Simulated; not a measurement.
Molecular dynamics, with input and output: C₂H₆O₂Si (part 1 of 2)

- system: C₂H₆O₂Si, SMILES C=C[SiH](O)O
- method: RKS BLYP-d3bjatm/6-31G*

The geometry comes from this level: PBE0-D4/def2-TZVP.

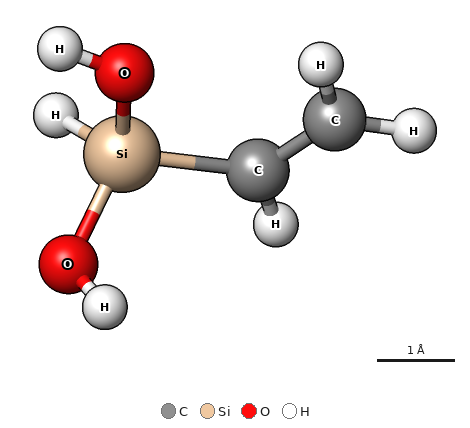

Fig. 1: The starting structure (ball-and-stick view, seen at a tilt).

Key numbers:

| quantity | value |
| --- | --- |
| outcome | finished |
| mean temperature over the second half | 182 K |
| trajectory | 20 steps, 20 fs |
| ensemble | nvt_langevin |
| temperature in the input | 300 K |
| time step | 1 fs |
| potential energy (last step) | −14142.6401 eV |
| mean-field energy (last step) | −14142.1768 eV |
| dispersion energy (last step) | −0.4633 eV |
| SCF solution under orbital rotations (last step) | stable |
| largest force (length of the vector) (last step) | 1.962 eV/Å |
| dipole moment (last step) | 0.69 D |
| hardware | 4 threads of Arm Neoverse V2, 23 GiB of memory available, shared host |
| wall time | 19 s (CPU time 68 s) |
| peak memory | 0.13 GiB |

Remarks:

So short a trajectory is not equilibrated. The logged temperature at the start can lie below the typed one, since it is counted over all degrees of freedom. The temperature stays far from the 300 K of the thermostat over the second half: the run isn't equilibrated.

The input:
```yaml
crystal:
  periodic: [false, false, false]
  atoms:
    - {symbol: C, position_ang: [0.133791, 0.759617, 1.714451]}
    - {symbol: C, position_ang: [-0.503767, -0.137336, 0.965768]}
    - {symbol: Si, position_ang: [0.063030, -0.640109, -0.721531]}
    - {symbol: O, position_ang: [1.383101, 0.294139, -1.021819]}
    - {symbol: O, position_ang: [-1.126134, -0.452161, -1.842425]}
    - {symbol: H, position_ang: [-0.220795, 1.047371, 2.700613]}
    - {symbol: H, position_ang: [1.041442, 1.242183, 1.364953]}
    - {symbol: H, position_ang: [-1.408678, -0.593647, 1.365696]}
    - {symbol: H, position_ang: [0.398715, -2.080089, -0.827675]}
    - {symbol: H, position_ang: [1.880471, 0.108551, -1.818954]}
    - {symbol: H, position_ang: [-1.575874, 0.394582, -1.858478]}
basis:
  gaussian: {orbitals: "6-31G*"}
hamiltonian: {xc: {name: BLYP}, dispersion: d3bjatm}
md: {timestep: 1 fs, n_steps: 20, ensemble: nvt_langevin, temperature: 300, initial_velocities: maxwell_boltzmann, friction: 0.01, seed: 282}
```

Launched with:
```bash
dft run in.yaml --threads 4 --pin off --events-out ev --progress --plain --max-ram 10444MiB
```

What the program printed:
```
Functional definition: BLYP
  name "BLYP"
  cite "Becke, Phys. Rev. A 38, 3098 (1988) doi:10.1103/PhysRevA.38.3098"
  cite "Lee, Yang & Parr, Phys. Rev. B 37, 785 (1988) doi:10.1103/PhysRevB.37.785"
  parameter beta = 0.0042
  parameter a = 0.04918
  parameter b = 0.132
  parameter c = 0.2533
  parameter d = 0.349
  exchange = b88_x(beta = beta)
  correlation = lyp_c(a = a, b = b, c = c, d = d)
1074 factors; their error is unknown
mean field evaluation 1: about -14127.1277 eV, gradient 8.9e1 eV
mean field evaluation 2: about -14091.0515 eV, gradient 1.6e2 eV
mean field evaluation 4: about -14142.2023 eV, gradient 8.8e0 eV
mean field evaluation 8: about -14142.3869 eV, gradient 2.1e-1 eV
mean field evaluation 16: about -14142.3074 eV, gradient 3.0e-3 eV
mean field -14142.30744604 eV, -519.7202126417 hartree, gradient 6.3e-5 eV, S^2 0.000000; 0 other end points of the search recorded, 0 dependent functions left out
the calculation of the forces begins
reference -14142.30775862 eV, -519.7202241287 hartree; 24, 24 occupied and 67, 67 virtual orbitals, 1074 factors
md step     0: t =     0.00 fs  T =   272.7 K  F+E_penalty+E_count = -14142.78409026 eV  E_kin = 0.387780 eV  (29 SCF iters)
these checks for a lower state are left out or cut short: starts, cluster_reference, orbital_swaps, neighbouring_geometries, increment
1074 factors; their error is unknown
mean field -14142.27009699 eV, -519.7188400896 hartree, gradient 2.3e-5 eV, S^2 0.000000; 0 other end points of the search recorded, 0 dependent functions left out
[... from here on the field's lines of each further geometry are left out, up to the last ...]
md step     1: t =     1.00 fs  T =   254.7 K  F+E_penalty+E_count = -14142.74609018 eV  E_kin = 0.362168 eV  (31 SCF iters, 3 dispersion substeps)
md step     2: t =     2.00 fs  T =   180.8 K  F+E_penalty+E_count = -14142.62859553 eV  E_kin = 0.257092 eV  (31 SCF iters, 3 dispersion substeps)
md step     3: t =     3.00 fs  T =   150.2 K  F+E_penalty+E_count = -14142.58482696 eV  E_kin = 0.213493 eV  (32 SCF iters, 3 dispersion substeps)
md step     4: t =     4.00 fs  T =   168.1 K  F+E_penalty+E_count = -14142.64801233 eV  E_kin = 0.239064 eV  (32 SCF iters, 3 dispersion substeps)
md step     5: t =     5.00 fs  T =   240.9 K  F+E_penalty+E_count = -14142.72938032 eV  E_kin = 0.342518 eV  (32 SCF iters, 3 dispersion substeps)
md step     6: t =     6.00 fs  T =   226.2 K  F+E_penalty+E_count = -14142.70236928 eV  E_kin = 0.321575 eV  (31 SCF iters, 3 dispersion substeps)
md step     7: t =     7.00 fs  T =   153.6 K  F+E_penalty+E_count = -14142.59693612 eV  E_kin = 0.218447 eV  (33 SCF iters, 3 dispersion substeps)
md step     8: t =     8.00 fs  T =   164.6 K  F+E_penalty+E_count = -14142.59335616 eV  E_kin = 0.234011 eV  (33 SCF iters, 3 dispersion substeps)
md step     9: t =     9.00 fs  T =   223.3 K  F+E_penalty+E_count = -14142.69857596 eV  E_kin = 0.317499 eV  (31 SCF iters, 3 dispersion substeps)
md step    10: t =    10.00 fs  T =   245.5 K  F+E_penalty+E_count = -14142.73640647 eV  E_kin = 0.348996 eV  (32 SCF iters, 3 dispersion substeps)
md step    11: t =    11.00 fs  T =   192.8 K  F+E_penalty+E_count = -14142.67365508 eV  E_kin = 0.274076 eV  (32 SCF iters, 3 dispersion substeps)
md step    12: t =    12.00 fs  T =   157.9 K  F+E_penalty+E_count = -14142.59145249 eV  E_kin = 0.224532 eV  (32 SCF iters, 3 dispersion substeps)
md step    13: t =    13.00 fs  T =   154.5 K  F+E_penalty+E_count = -14142.57270211 eV  E_kin = 0.219622 eV  (32 SCF iters, 3 dispersion substeps)
md step    14: t =    14.00 fs  T =   181.9 K  F+E_penalty+E_count = -14142.63123844 eV  E_kin = 0.258651 eV  (32 SCF iters, 3 dispersion substeps)
md step    15: t =    15.00 fs  T =   203.8 K  F+E_penalty+E_count = -14142.68785287 eV  E_kin = 0.289839 eV  (32 SCF iters, 3 dispersion substeps)
md step    16: t =    16.00 fs  T =   173.3 K  F+E_penalty+E_count = -14142.65044727 eV  E_kin = 0.246471 eV  (32 SCF iters, 3 dispersion substeps)
md step    17: t =    17.00 fs  T =   157.6 K  F+E_penalty+E_count = -14142.60733747 eV  E_kin = 0.224144 eV  (33 SCF iters, 3 dispersion substeps)
md step    18: t =    18.00 fs  T =   175.7 K  F+E_penalty+E_count = -14142.63308905 eV  E_kin = 0.249775 eV  (31 SCF iters, 3 dispersion substeps)
md step    19: t =    19.00 fs  T =   183.9 K  F+E_penalty+E_count = -14142.65555120 eV  E_kin = 0.261454 eV  (33 SCF iters, 3 dispersion substeps)
the calculation of the forces begins
reference -14142.17676694 eV, -519.7154102734 hartree; 24, 24 occupied and 67, 67 virtual orbitals, 1074 factors
1074 factors; their error is unknown
mean field evaluation 192: about -14142.2591 eV, gradient 2.3e-1 eV
mean field -14142.17645262 eV, -519.7153987222 hartree, gradient 1.5e-5 eV, S^2 0.000000; 1 other end points of the search recorded, 0 dependent functions left out
the calculation of the forces begins
reference -14142.17676694 eV, -519.7154102734 hartree; 24, 24 occupied and 67, 67 virtual orbitals, 1074 factors
md step    20: t =    20.00 fs  T =   178.0 K  F+E_penalty+E_count = -14142.63976095 eV  E_kin = 0.253151 eV  (30 SCF iters, 3 dispersion substeps)
```

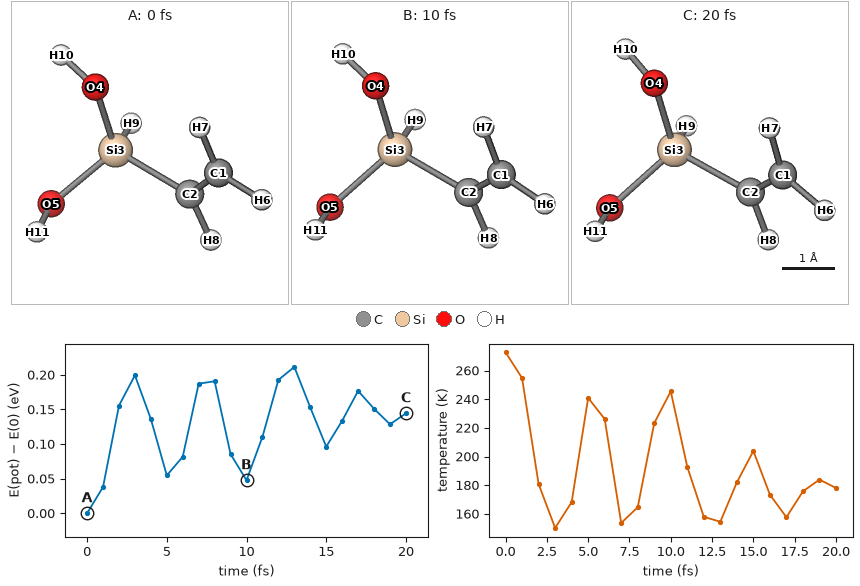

Fig. 2: Frames of the molecular dynamics (ball-and-stick, seen at a tilt) above the curves, on which the letters mark them. The trajectory kept here has 21 frames over 20 fs. The temperature starts at 273 K, ranges from 150 to 273 K and averages 182 K over the second half. The potential energy ends 0.144 eV above its first value. After an unweighted best fit of the last frame on the first, the root-mean-square displacement is 0.13 Å, and H7 has moved furthest (0.23 Å).

```
Total energy: -14142.64007528 eV, -519.7324365407 hartree
Atom 0 at     0.093501     0.803353     1.805428 Å, force     0.819663     1.249641     0.852174 eV/Å
Atom 1 at    -0.480214    -0.082070     0.988105 Å, force    -0.255738    -0.509866    -0.924479 eV/Å
Atom 2 at     0.053299    -0.654029    -0.724527 Å, force     0.046619     0.842357    -0.062693 eV/Å
Atom 3 at     1.469760     0.278870    -1.019086 Å, force     0.010934    -1.496062    -1.269329 eV/Å
Atom 4 at    -1.213540    -0.496166    -1.869543 Å, force     0.390438     1.070029     0.534210 eV/Å
Atom 5 at    -0.446750     1.061881     2.758558 Å, force     0.721858    -0.011679    -0.604773 eV/Å
Atom 6 at     1.074757     1.344024     1.590086 Å, force    -1.167191    -0.707458     0.231819 eV/Å
Atom 7 at    -1.435540    -0.475808     1.331036 Å, force    -0.350670    -0.252946     0.079297 eV/Å
Atom 8 at     0.289896    -2.104013    -0.869213 Å, force     0.219900    -0.284534     0.105902 eV/Å
Atom 9 at     1.979091    -0.200220    -1.762926 Å, force    -0.616250     0.934094     1.097031 eV/Å
Atom 10 at    -1.537637     0.451363    -1.896640 Å, force     0.180437    -0.833578    -0.039159 eV/Å
Dipole moment:     0.023378     0.139891     0.027007 e Å
```

Trajectory as extended XYZ (Å, eV, eV/Å), 19 of the 21 frames kept, from step=0 to step=20:
```
11
Properties=species:S:1:pos:R:3:forces:R:3 step=0 time_fs=0.0 energy=-14142.78409 temperature=272.7
C     0.1338    0.7596    1.7145    0.3194   0.4687   0.4062
C    -0.5038   -0.1373    0.9658   -0.3149  -0.4948  -0.4060
Si    0.0630   -0.6401   -0.7215    0.0316  -0.5497   0.5210
O     1.3831    0.2941   -1.0218    0.4253   0.8305   0.6150
O    -1.1261   -0.4522   -1.8424   -0.4089  -0.7795  -0.7719
H    -0.2208    1.0474    2.7006   -0.0691   0.1349   0.3308
H     1.0414    1.2422    1.3650    0.2650   0.1644  -0.0607
H    -1.4087   -0.5936    1.3657   -0.2925  -0.1525   0.1132
H     0.3987   -2.0801   -0.8277   -0.0032  -0.2279  -0.0242
H     1.8805    0.1086   -1.8190    0.4487  -0.2058  -0.7519
H    -1.5759    0.3946   -1.8585   -0.4014   0.8117   0.0285
11
Properties=species:S:1:pos:R:3:forces:R:3 step=1 time_fs=1.0 energy=-14142.74609 temperature=254.7
C     0.1306    0.7628    1.7171   -0.3321   0.1548   0.7297
C    -0.4979   -0.1317    0.9645   -0.6169  -0.7703  -0.4607
Si    0.0651   -0.6402   -0.7248   -0.1985  -0.4597   0.6479
O     1.3815    0.2890   -1.0175    1.6374   0.6487  -1.0387
O    -1.1317   -0.4545   -1.8422   -0.9855   0.3799  -0.7724
H    -0.2189    1.0582    2.6970   -0.2184   0.1074   0.5118
H     1.0201    1.2328    1.3931    1.1873   0.6462  -0.4836
H    -1.4047   -0.6017    1.3607   -0.1577  -0.0368   0.0532
H     0.4152   -2.0693   -0.8068   -0.0324  -0.4048  -0.0898
H     1.9008    0.0886   -1.8467   -0.5488   0.1597   0.8220
H    -1.5817    0.4251   -1.8624    0.2657  -0.4250   0.0806
11
Properties=species:S:1:pos:R:3:forces:R:3 step=2 time_fs=2.0 energy=-14142.62860 temperature=180.8
C     0.1265    0.7661    1.7208   -0.6016   0.0294   0.8714
C    -0.4929   -0.1264    0.9631   -0.8994  -0.9985  -0.4712
Si    0.0673   -0.6401   -0.7274   -0.4086  -0.4495   0.7157
O     1.3811    0.2843   -1.0137    2.4449   0.5518  -2.1081
O    -1.1383   -0.4564   -1.8421   -1.2440   1.0741  -0.7292
H    -0.2164    1.0689    2.6966   -0.3472   0.0765   0.6420
H     1.0100    1.2299    1.4146    1.6727   0.8917  -0.7123
H    -1.4037   -0.6087    1.3546   -0.0051   0.0832  -0.0072
H     0.4335   -2.0629   -0.7883   -0.0820  -0.4824  -0.1398
H     1.9173    0.0689   -1.8701   -1.1779   0.4145   1.8166
H    -1.5849    0.4489   -1.8659    0.6483  -1.1907   0.1220
11
Properties=species:S:1:pos:R:3:forces:R:3 step=3 time_fs=3.0 energy=-14142.58483 temperature=150.2
C     0.1216    0.7692    1.7255   -0.2296   0.2601   0.8312
C    -0.4887   -0.1219    0.9615   -1.1039  -1.1345  -0.4545
Si    0.0694   -0.6396   -0.7294   -0.5789  -0.5192   0.7429
O     1.3822    0.2802   -1.0110    2.7721   0.5343  -2.5332
O    -1.1453   -0.4576   -1.8426   -1.1489   1.1776  -0.6348
H    -0.2146    1.0806    2.7018   -0.4114   0.0135   0.6191
H     1.0159    1.2348    1.4281    1.4108   0.7486  -0.6575
H    -1.4037   -0.6140    1.3450    0.1044   0.1759  -0.0341
H     0.4503   -2.0620   -0.7714   -0.1453  -0.4501  -0.1781
H     1.9229    0.0510   -1.8786   -1.3728   0.5402   2.1591
H    -1.5816    0.4577   -1.8708    0.7035  -1.3463   0.1400
11
Properties=species:S:1:pos:R:3:forces:R:3 step=4 time_fs=4.0 energy=-14142.64801 temperature=168.1
C     0.1163    0.7721    1.7314    0.5162   0.7148   0.7375
C    -0.4852   -0.1183    0.9597   -1.1932  -1.1597  -0.4061
Si    0.0712   -0.6391   -0.7305   -0.6925  -0.6355   0.7304
O     1.3847    0.2765   -1.0102    2.6341   0.5843  -2.3491
O    -1.1520   -0.4585   -1.8441   -0.7697   0.7671  -0.4833
H    -0.2167    1.0916    2.7134   -0.3774  -0.0904   0.3964
H     1.0337    1.2444    1.4340    0.6432   0.3632  -0.4079
H    -1.4020   -0.6175    1.3347    0.1276   0.2168  -0.0249
H     0.4638   -2.0661   -0.7573   -0.2132  -0.3301  -0.2056
H     1.9167    0.0354   -1.8669   -1.1653   0.5314   1.8896
H    -1.5712    0.4521   -1.8751    0.4903  -0.9619   0.1231
```
